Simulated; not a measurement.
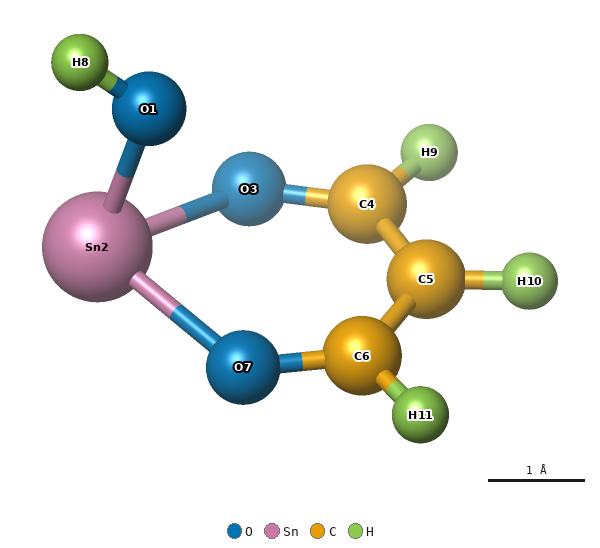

*The structure (ball-and-stick view, seen at a tilt; atoms are numbered from 1 in the order of the input). Sticks mark near contacts.*

Bond lengths as drawn: C–C 1.39 Å, C–H 1.08 to 1.10 Å, C–O 1.26 Å, H–O 0.96 Å and O–Sn 1.99 to 2.17 Å.

**C3H4O3Sn: single-point calculation**

System: C3H4O3Sn, multiplicity 11, SMILES [OH][Sn-]1[O]C=CC=[O+]1.
Method: UKS rPW86-PBE/def2-TZVPD.

Some settings of this run were made unusual or wrong on purpose. The geometry comes from this level: PBE0-D4/def2-TZVP.

The program's output:
```
Functional definition: rPW86-PBE
  name "rPW86-PBE"
  cite "Murray, Lee & Langreth, J. Chem. Theory Comput. 5, 2754 (2009) doi:10.1021/ct900365q"
  cite "Perdew, Burke & Ernzerhof, Phys. Rev. Lett. 77, 3865 (1996) doi:10.1103/PhysRevLett.77.3865"
  parent pbe
  exchange = rpw86_x
  correlation = pbe_c
1682 factors; their error is unknown
mean field evaluation 1: about -15134.0676 eV, gradient 5.7e1 eV
mean field evaluation 2: about -14949.6166 eV, gradient 1.5e2 eV
mean field evaluation 4: about -15120.9639 eV, gradient 7.0e1 eV
mean field evaluation 8: about -15151.2025 eV, gradient 2.2e-1 eV
mean field evaluation 16: about -15150.3892 eV, gradient 5.3e0 eV
mean field evaluation 32: about -15145.3813 eV, gradient 2.3e1 eV
mean field evaluation 64: about -15150.1933 eV, gradient 2.2e0 eV
mean field -15151.17146201 eV, -556.7952813961 hartree, gradient 1.7e-5 eV, S^2 30.012420; 8 other end points of the search recorded, 0 dependent functions left out
reference -15151.17160203 eV, -556.7952865416 hartree; 39, 29 occupied and 284, 294 virtual orbitals, 1682 factors
Total energy: -15151.17160203 eV, -556.7952865416 hartree
```

This output came from the following input.

Input file:
```yaml
crystal:
  periodic: [false, false, false]
  atoms:
    - {symbol: O, position_ang: [0.230839, -2.384947, 0.474696]}
    - {symbol: Sn, position_ang: [-1.478169, -1.408373, 0.768772]}
    - {symbol: O, position_ang: [-0.345689, 0.243776, 1.598102]}
    - {symbol: C, position_ang: [0.395980, 1.041263, 0.960268]}
    - {symbol: C, position_ang: [0.483644, 1.204989, -0.417431]}
    - {symbol: C, position_ang: [-0.298067, 0.518373, -1.339403]}
    - {symbol: O, position_ang: [-1.162579, -0.371756, -1.108816]}
    - {symbol: H, position_ang: [0.204243, -3.318150, 0.695688]}
    - {symbol: H, position_ang: [1.029088, 1.689114, 1.580110]}
    - {symbol: H, position_ang: [1.177235, 1.943720, -0.794754]}
    - {symbol: H, position_ang: [-0.171126, 0.784989, -2.396532]}
basis:
  gaussian: {orbitals: def2-TZVPD}
magnetization: {spin_polarized: true, initial_magnetization: 10}
hamiltonian: {xc: {name: rPW86-PBE}}
```

Launched with:
```bash
dft run in.yaml --threads 4 --pin off --events-out ev --progress --plain --max-ram 11315MiB
```

Outcome:

| quantity | value |
| --- | --- |
| outcome | converged |
| total energy | −15151.1716 eV |
| ⟨S²⟩ | 30.012 |
| SCF solution under orbital rotations | stable |
| hardware | 4 threads of Intel Xeon, 15 GiB of memory available, shared host |
| wall time | 25 s (CPU time 93 s) |
| peak memory | 1.2 GiB |

Diagnosis:

A setting was made wrong on purpose: spin. The run converged all the same; its numbers are those of the faulty input and shouldn't be used.
